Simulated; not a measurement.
**LaNbO4 (C2/c): how G0W0 depends on its starting point**

One-shot GW is not self-consistent; how far does the start matter for LaNbO4 (C2/c)?

Program: an electronic-structure code. Level of theory: G0W0 on several functionals, plane waves, PAW. Results are calculated unless marked as measured.

In doubt: masses and optical values from hybrid runs of this build are listed as unsure (steps 3, 4), which bears on the screening that GW takes from such a start.

## 1. The structure

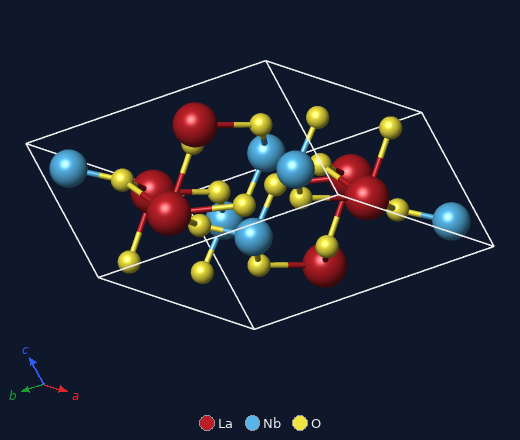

The cell as given, from a free direction (lanthanum red, niobium blue, oxygen yellow). This picture shows the conventional cell, with its axes. Some periodic images of atoms are drawn too.

Geometry: measured cell, ions relaxed with LDA. The runs that relaxed it are not among those shown. Spin-orbit coupling is left out unless a step names it. The default PAW set here is soft_2. Its files were made with PBE.

## 2. G0W0 on LDA

Now the one-shot GW correction: screening in the RPA, then the self-energy of the levels asked for.

This step: G0W0 on LDA, plane waves, PAW.

input.yaml

```yaml
crystal:
  lattice:
    - [3.6708003299, -5.7595, 0.0]
    - [3.6708003299, 5.7595, 0.0]
    - [-3.4059400324, 0.0, 3.931042379]
  atoms:
    - { symbol: La, position: [0.6299844719, 0.3700155281, 0.25] }
    - { symbol: La, position: [0.3700155281, 0.6299844719, 0.75] }
    - { symbol: Nb, position: [0.1021045416, 0.8978954584, 0.25] }
    - { symbol: Nb, position: [0.8978954584, 0.1021045416, 0.75] }
    - { symbol: O, position: [0.0552478889, 0.6492337013, 0.3415243402] }
    - { symbol: O, position: [0.3507662987, 0.9447521111, 0.1584756598] }
    - { symbol: O, position: [0.9447521111, 0.3507662987, 0.6584756598] }
    - { symbol: O, position: [0.6492337013, 0.0552478889, 0.8415243402] }
    - { symbol: O, position: [0.7953590848, 0.7316029856, 0.8130016407] }
    - { symbol: O, position: [0.2683970144, 0.2046409152, 0.6869983593] }
    - { symbol: O, position: [0.2046409152, 0.2683970144, 0.1869983593] }
    - { symbol: O, position: [0.7316029856, 0.7953590848, 0.3130016407] }
kpoints:
  mp_grid: { grid: [4, 4, 4] }
hamiltonian:
  xc: lda
scf:
  occupations: { method: fixed }
gw:
  n_empty_bands: 355
  ecut_chi: 96
  qp_bands: [v4, c4]
  qp_kpoints: band_edges
  screening: { model: contour_deformation }
```

Command:

```console
dft run input.yaml --threads 24 --pin off --max-ram 82944MiB --backend cuda --events-out ev --progress --plain --runs-dir out --devices 1 --max-vram 78GiB
```

Numbers of over 12 decimals in the logs are rounded to 6 here.

The program printed:

```text
GPUs: using 1 of 1 available (devices: 1).
Engine: dft, aarch64-unknown-linux-gnu
Pseudopotentials: kind: paw
Pseudopotential: La, paw, valence charge 11, recommended cutoff 420 eV (normal), La.paw
Pseudopotential: Nb, paw, valence charge 13, recommended cutoff 420 eV (normal), Nb.paw
Pseudopotential: O, paw, valence charge 6, recommended cutoff 420 eV (normal), O.paw
Functional definition: SPW92
  exchange = slater_x
  correlation = pw_c
[...]
Crystal: 12 atoms, lattice volume = 166.220 Å³
Basis set: ecut = 420 eV, 3257 PW (Γ)
Bands: 60, of which v1, the nominal top of the filled ones, is band 48 counted from 1 (47 counted from 0)
Symmetry: 4 space group operations
Space group: C2/c (ITA 15), of the structure as read, at distance tolerance 5.5e-5 Å
k-points: 24 of 64
Non-local potential: La, projectors of the file, l = 0: 3, l = 1: 2, l = 2: 2, l = 3: 3
Non-local potential: Nb, projectors of the file, l = 0: 3, l = 1: 2, l = 2: 2, l = 3: 1
Non-local potential: O, projectors of the file, l = 0: 2, l = 1: 2, l = 2: 1
PAW form: soft (Blöchl's): semilocal exchange-correlation on the pseudo side does not see the compensation charge
PAW frozen core: La, regenerated for the run's functional, and the local potential with it (the file was generated under x = pbe(κ = 0.804, μ = 0.219515), c = pbe(β = 0.066725))
PAW frozen core: Nb, regenerated for the run's functional, and the local potential with it (the file was generated under x = pbe(κ = 0.804, μ = 0.219515), c = pbe(β = 0.066725))
PAW frozen core: O, regenerated for the run's functional, and the local potential with it (the file was generated under x = pbe(κ = 0.804, μ = 0.219515), c = pbe(β = 0.066725))
PAW one-centre angular grid: La, 590 points (default); XC on 64 Gauss nodes
PAW one-centre angular grid: Nb, 590 points (default); XC on 64 Gauss nodes
PAW one-centre angular grid: O, 110 points (default); XC on 64 Gauss nodes
Initial density: superposition of atomic densities (neutral atoms: chi_scale 0, normalization atom), corrected by the library's trained network
Initial wavefunctions: pseudopotential atomic-orbital guess
[...]
Functional: x = slater, c = lda
SCF iter   1: F=—  HF=-25497.947280 eV  |F-HF|=—  |Δ(HF+E_count)|=         —  Δρ=1.75e-2  dr2=4.76e-1  ethr=1.77e-3  ⟨swp⟩=4.6  Hψ=4884  notcnv=0  defer=232
preconditioner: auto → Resta (q_TF=auto, 2.490 Å⁻¹)  ε∞=5.9  [insulator: Δε(μ)=3.434 eV  Ē_g=11.340 eV  n_scr=36 (ndim 8)  ℏωp=25.1 eV  f_vac=0.028  ε∞_Penn≈5.9]
SCF iter   2: F=—  HF=-25497.853906 eV  |F-HF|=—  |Δ(HF+E_count)|=   9.34e-2  Δρ=6.66e-3  dr2=5.11e-2  ethr=4.96e-4  ⟨swp⟩=2.6  Hψ=2607  notcnv=0  defer=234
SCF iter   3: F=—  HF=-25497.843968 eV  |F-HF|=—  |Δ(HF+E_count)|=   9.94e-3  Δρ=2.49e-3  dr2=6.35e-3  ethr=5.33e-5  ⟨swp⟩=2.2  Hψ=1876  notcnv=0  defer=240
SCF iter   4: F=—  HF=-25497.842634 eV  |F-HF|=—  |Δ(HF+E_count)|=   1.33e-3  Δρ=7.57e-4  dr2=9.43e-4  ethr=6.61e-6  ⟨swp⟩=2.9  Hψ=1902  notcnv=0  defer=240
SCF iter   5: F=—  HF=-25497.842488 eV  |F-HF|=—  |Δ(HF+E_count)|=   1.46e-4  Δρ=3.09e-4  dr2=1.60e-4  ethr=9.82e-7  ⟨swp⟩=2.0  Hψ=1963  notcnv=0  defer=240
SCF iter   6: F=—  HF=-25497.842471 eV  |F-HF|=—  |Δ(HF+E_count)|=   1.71e-5  Δρ=8.41e-5  dr2=1.38e-5  ethr=1.67e-7  ⟨swp⟩=2.0  Hψ=1773  notcnv=0  defer=224
SCF iter   7: F=—  HF=-25497.842474 eV  |F-HF|=—  |Δ(HF+E_count)|=   2.98e-6  Δρ=1.50e-5  dr2=5.41e-7  ethr=1.44e-8  ⟨swp⟩=2.8  Hψ=2607  notcnv=0  defer=215
SCF iter   8: F=-25497.842474 eV  HF=-25497.842474 eV  |F-HF|=5.88e-9  |Δ(HF+E_count)|=   2.03e-7  Δρ=2.93e-6  dr2=2.04e-8  ethr=1.04e-10  ⟨swp⟩=14.6  Hψ=6424  notcnv=0
SCF 1 converged in 8 iterations: F = -25497.842474 eV  dr2 = 2.04e-8
  greatest PAW one-centre occupation: 0.997 electrons in one spin orbital (limit 2), on the Nb atom at site 2 (counted from 0), in its partial waves of l = 0
[...]
NSCF: frozen V_eff on 24 k-points, pencils in batches of 32, up to order 240
[...]
SCF converged after 8 iterations
[...]
16    52     13.2061   -15.1839    -5.7939   -23.2827  0.7697    15.6038    15.5110  root
    17    45      7.9831   -25.3604     4.5477   -20.5522  0.7468     7.7216     7.7226  root
    17    46      8.2107   -25.5439     4.5038   -20.7967  0.7491     7.9665     7.9673  root
    17    47      8.2357   -25.3214     4.5915   -20.4603  0.7447     7.9650     7.9660  root
    17    48      8.3963   -25.6426     4.4848   -20.9222  0.7494     8.1600     8.1607  root
    17    49     12.5794   -13.3283    -4.9594   -19.9034  0.7826    14.2296    14.1951  root
    17    50     12.7953   -14.3667    -5.2190   -21.4741  0.7748    14.7370    14.6837  root
    17    51     12.8948   -14.5577    -5.6177   -22.3343  0.7753    15.1287    15.0537  root
    17    52     13.1393   -14.1005    -5.2922   -21.3069  0.7779    15.1079    15.0535  root
    18    45      8.0114   -25.4049     4.4804   -20.6610  0.7473     7.7469     7.7478  root
    18    46      8.1430   -25.4394     4.5451   -20.6753  0.7462     7.9235     7.9241  root
    18    47      8.3836   -25.4118     4.5144   -20.6579  0.7470     8.1434     8.1442  root
    18    48      8.5775   -25.8102     4.5473   -21.0335  0.7480     8.3475     8.3482  root
    18    49     12.4613   -12.1360    -5.0070   -18.6703  0.7936    14.0170    13.9887  root
    18    50     12.7276   -14.4592    -5.1991   -21.5324  0.7748    14.6533    14.6016  root
    18    51     12.8748   -13.5949    -5.2094   -20.5039  0.7774    14.6166    14.5744  root
    18    52     13.2614   -13.6502    -5.4729   -20.9184  0.7768    15.1068    15.0567  root
    19    45      7.9798   -25.1738     4.5254   -20.3743  0.7460     7.7047     7.7058  root
    19    46      8.1378   -25.3842     4.5031   -20.6284  0.7467     7.8842     7.8851  root
    19    47      8.2848   -25.5499     4.5320   -20.7609  0.7478     8.0270     8.0279  root
    19    48      8.4261   -25.6043     4.5267   -20.8390  0.7494     8.1867     8.1874  root
    19    49     12.5353   -13.5838    -5.0415   -20.3376  0.7818    14.2869    14.2475  root
    19    50     12.7918   -14.0572    -5.3136   -21.2745  0.7768    14.7498    14.6955  root
    19    51     12.9049   -14.0886    -5.2700   -21.2271  0.7771    14.8251    14.7733  root
[...]
21    52     13.2007   -15.6413    -6.6733   -25.2573  0.7709    16.3234    16.1435  root ?
[...]
23    45      8.1825   -25.4169     4.5908   -20.5721  0.7448     7.9276     7.9285  root
    23    46      8.1825   -25.4169     4.5908   -20.5721  0.7448     7.9276     7.9285  root
    23    47      8.2901   -25.4997     4.4260   -20.8313  0.7497     8.0469     8.0477  root
    23    48      8.2901   -25.4997     4.4260   -20.8313  0.7497     8.0469     8.0477  root
    23    49     12.5688   -13.3739    -4.9696   -19.9654  0.7821    14.2255    14.1907  root
    23    50     12.5688   -13.3739    -4.9696   -19.9654  0.7821    14.2255    14.1907  root
    23    51     13.1124   -15.2632    -5.7215   -23.2763  0.7702    15.4931    15.4039  root
    23    52     13.1124   -15.2632    -5.7215   -23.2763  0.7702    15.4931    15.4039  root
```

Wall time 21 s (1 × NVIDIA GB200 (shared by 2 runs) with 24 threads of Arm Neoverse V2, shared host); peak memory 2.3 GiB.

This step gave:

```
bands summed                                 : 403
RPA ε∞ on this mesh (eigenvalues)            : 4.502, 4.616, 5.023
plane waves in the screening matrix          : 357
q-points in the mesh                         : 64
G0W0 gap on the mesh                         : 5.310 eV
k of the valence top                         : 0, 0, 0
k of the conduction bottom                   : -0.5, -0.5, 0
starting gap on the mesh                     : 3.660 eV
Z at the valence top                         : 0.7482
Z at the conduction bottom                   : 0.7980
least direct G0W0 gap on the computed points : 5.456 eV
```

The gap on the mesh goes from 3.66 eV to 5.31 eV, a correction of +1.65 eV. Between the two edge states, bare exchange in place of the xc potential would open the gap by 11.09 eV, and correlation takes back 9.44 eV.

## 3. G0W0 on HSE06

The same correction from a different start measures what one shot leaves open.

This step: G0W0 on HSE06, plane waves, PAW.

input.yaml, as its differences from that of step 2:

```diff
@@ -21,3 +21,3 @@
 hamiltonian:
-  xc: lda
+  xc: hse06
 scf:
```

The program printed:

```text
GPUs: using 1 of 1 available (devices: 1).
[...]
davidson cushion auto → on  (no smearing: the cushion is to keep the highest requested band from converging to the state above it; pin scf.eigensolver.cushion to override)
[...]
Crystal: 12 atoms, lattice volume = 166.220 Å³
Basis set: ecut = 420 eV, 3257 PW (Γ)
Bands: 60, of which v1, the nominal top of the filled ones, is band 48 counted from 1 (47 counted from 0)
[... 1 set-up line as in the run before ...]
[...]
k-points: 24 of 64
[...]
SCF iter   1: F=—  HF=-26162.262990 eV  |F-HF|=—  |Δ(HF+E_count)|=         —  Δρ=2.31e-3  dr2=2.66e-3  ethr=1.77e-3  ⟨swp⟩=5.1  Hψ=7156  notcnv=0
[...]
SCF iter   2: F=—  HF=-26162.273971 eV  |F-HF|=—  |Δ(HF+E_count)|=   1.10e-2  Δρ=1.42e-3  dr2=1.91e-3  ethr=2.78e-6  ⟨swp⟩=7.9  Hψ=7010  notcnv=0  defer=1
[...]
SCF iter   4: F=-26162.274833 eV  HF=-26162.274825 eV  |F-HF|=7.23e-6  |Δ(HF+E_count)|=   1.05e-4  Δρ=2.10e-4  dr2=3.93e-5  ethr=6.49e-8  ⟨swp⟩=5.6  Hψ=8108  notcnv=0
eigensolver tolerance schedule: the retry pair's looser diagonalisation over-reported the residual by 0.59 of it (diagonalisation noise at 0.62 of the residual, at the tolerance the schedule requests for it); recorded, not acted on — ethr = c·dr2/N_el stays at c = 1.0e-1
SCF 1 stopped early in 4 iterations: F = -26162.274833 eV  dr2 = 3.93e-5
[...]
hybrid outer 1: dexx = +7.423e-2 eV, tail = 2.95e-4 eV
[...]
SCF 3 converged in 4 iterations: F = -26174.126220 eV  dr2 = 3.37e-8
hybrid outer 2: dexx = +8.001e-6 eV, tail = 1.32e-7 eV, Δε = 3.58e-3 eV (about 9.39e-5 eV left of the loop's levels)
[...]
16    52     14.2964   -13.7670    -4.5705   -19.4286  0.8109    15.3978    15.3875  root
    17    45      7.2898   -25.5133     4.2469   -21.5078  0.7843     7.5306     7.5312  root
    17    46      7.5341   -25.7052     4.2010   -21.7627  0.7862     7.7919     7.7925  root
    17    47      7.5622   -25.4912     4.2770   -21.4594  0.7826     7.8068     7.8074  root
    17    48      7.7411   -25.7761     4.1751   -21.8713  0.7864     8.0108     8.0115  root
    17    49     13.5316   -12.6597    -4.5189   -18.1106  0.8173    14.4707    14.4636  root
    17    50     13.8043   -13.4703    -4.5348   -19.0324  0.8115    14.8407    14.8316  root
    17    51     13.9763   -13.2943    -4.6095   -18.9624  0.8143    15.0442    15.0348  root
[...]
23    49     13.5218   -12.7336    -4.5368   -18.2111  0.8166    14.4696    14.4624  root
    23    50     13.5218   -12.7336    -4.5368   -18.2111  0.8166    14.4696    14.4624  root
    23    51     14.1988   -13.8631    -4.5490   -19.5169  0.8107    15.3140    15.3035  root
    23    52     14.1988   -13.8631    -4.5490   -19.5169  0.8107    15.3140    15.3035  root
```

Run time: 68 s. Hardware: 1 × NVIDIA GB200 (shared by 2 runs) with 24 threads; peak memory 3.1 GiB; 3.9 min of CPU time.

Numbers from this step:

| Property | Result |
| --- | --- |
| bands summed | 403 |
| RPA ε∞ on this mesh (eigenvalues) | 3.576, 3.649, 3.919 |
| plane waves in the screening matrix | 357 |
| q-points in the mesh | 64 |
| G0W0 gap on the mesh | 5.745 eV |
| k of the valence top | 0, 0, 0 |
| k of the conduction bottom | -0.5, -0.5, 0 |
| starting gap on the mesh | 5.235 eV |
| Z at the valence top | 0.7853 |
| Z at the conduction bottom | 0.8283 |
| least direct G0W0 gap on the computed points | 5.905 eV |

Against the run with 4×4×4 mesh, 355 empty bands, screening to 96 eV on LDA, the gap moves by +0.43 eV, while the start moved by +1.58 eV.

## 4. G0W0 on PBE0

This step: G0W0 on PBE0, plane waves, PAW.

input.yaml, as its differences from that of step 3:

```diff
@@ -21,3 +21,3 @@
 hamiltonian:
-  xc: hse06
+  xc: pbe0
 scf:
```

The program printed:

```text
GPUs: using 1 of 1 available (devices: 1).
[...]
Crystal: 12 atoms, lattice volume = 166.220 Å³
Basis set: ecut = 420 eV, 3257 PW (Γ)
Bands: 60, of which v1, the nominal top of the filled ones, is band 48 counted from 1 (47 counted from 0)
[... 1 set-up line as in the run before ...]
[...]
k-points: 24 of 64
[...]
17    49     13.9114   -12.6243    -4.3915   -17.6799  0.8275    14.5785    14.5755  root
    17    50     14.1885   -13.4385    -4.4030   -18.6018  0.8221    14.9530    14.9488  root
    17    51     14.3589   -13.2552    -4.4782   -18.5245  0.8247    15.1544    15.1500  root
[...]
23    49     13.9011   -12.7016    -4.4089   -17.7844  0.8269    14.5782    14.5750  root
    23    50     13.9011   -12.7016    -4.4089   -17.7844  0.8269    14.5782    14.5750  root
    23    51     14.5853   -13.8357    -4.4163   -19.0895  0.8213    15.4279    15.4228  root
    23    52     14.5853   -13.8357    -4.4163   -19.0895  0.8213    15.4279    15.4228  root
```

It took 59 s on 1 × NVIDIA GB200 (shared by 2 runs) with 24 threads; peak memory 3.1 GiB.

Numbers from this step:

```yaml
bands_summed: 403
rpa_eps_infinity_on_this_mesh_eigenvalues: 3.407, 3.473, 3.713
plane_waves_in_the_screening_matrix: 357
g0w0_gap_on_the_mesh: 5.968 eV
k_of_the_valence_top: 0, 0, 0
k_of_the_conduction_bottom: -0.5, -0.5, 0
starting_gap_on_the_mesh: 5.997 eV
least_direct_g0w0_gap_on_the_computed_points: 6.129 eV
```

Against the run with 4×4×4 mesh, 355 empty bands, screening to 96 eV on HSE06, the gap moves by +0.22 eV, while the start moved by +0.76 eV.

## 5. The starts together

All on the 4×4×4 mesh with 355 empty bands and screening to 96 eV. Times are wall times on 1 × NVIDIA GB200 (shared by 2 runs) with 24 threads of Arm Neoverse V2, shared host, good to a factor of about two.

```csv
start,starting gap (eV),shift (eV),G0W0 gap (eV),RPA ε∞ (harmonic mean),"Z (valence, conduction)",time
LDA,3.66,+1.65,5.31,4.70,"0.75, 0.80",21 s
HSE06,5.23,+0.51,5.74,3.71,"0.79, 0.83",68 s
PBE0,6.00,−0.03,5.97,3.53,"0.80, 0.84",59 s
```

The parts of the quasiparticle energy at the two band edges (eV; QP = start + Σx + Σc − Vxc):

```csv
run,edge,start,Σx,Σc,Vxc,Z,QP
LDA,valence top,8.63,-25.83,4.53,-21.07,0.75,8.40
LDA,conduction bottom,12.28,-11.75,-4.91,-18.09,0.80,13.71
HSE06,valence top,7.98,-25.98,4.23,-22.04,0.79,8.26
HSE06,conduction bottom,13.21,-11.40,-4.54,-16.73,0.83,14.01
PBE0,valence top,7.58,-25.98,4.10,-22.44,0.80,8.14
PBE0,conduction bottom,13.58,-11.36,-4.42,-16.31,0.84,14.11
```

For a hybrid start, Vxc holds its share of exact exchange.

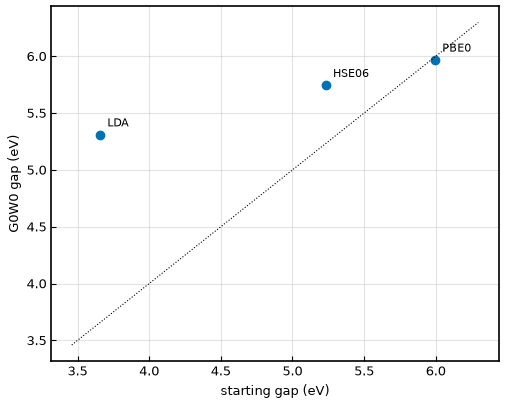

G0W0 gap against starting gap; on the dotted line the correction would vanish.

## 6. Results

```yaml
g0w0_lda: 5.31 eV (start 3.66 eV)
g0w0_hse06: 5.74 eV (start 5.23 eV)
g0w0_pbe0: 5.97 eV (start 6.00 eV)
known_limits: not at the basis limit; f levels unsure; no spin-orbit coupling
```

What this shows: The starting gaps span 2.34 eV and the G0W0 gaps 0.66 eV. Between LDA and PBE0, 0.66 eV of the 2.34 eV survives, 28 %. PBE0 screens less than LDA (ε∞ 3.53 against 4.70). Of the 0.66 eV by which its G0W0 gap is higher, the correlation part gives +0.92 eV, and exchange with the one-particle terms, which follow the orbitals, −0.26 eV. The smallest correction, −0.03 eV, is on PBE0, the start nearest to reproducing itself. Bands and cutoff are finite, so the gap is not at the basis limit. The miss can reach some tenths of an eV and take either sign; the mesh is an error of its own. Empty 4f levels lie among the conduction bands. Their place in the start is unsure; it enters the screening, and the edge itself where they lie low. The many-body steps are scalar-relativistic: spin-orbit coupling is not in them.

[Paths, hosts, dates, memory and timing lines, banners, echoed tables and standing remarks are left out of the program output.]

[Logs are printed without paths, hosts, clocks, repeated set-up lines and the standing remarks that a program may print on its own settings, such as how far it seeks lower states.]

[Runs of the session that timed out or met a known fault of the program may be left out.]

[Cells called generated may have been cut or substituted from an entry of the Crystallography Open Database or the Materials Project.]

[Hosts, paths, dates, database ids (printed as entryN), source tags and the programs' standing remarks are cut or masked in the printed files.]
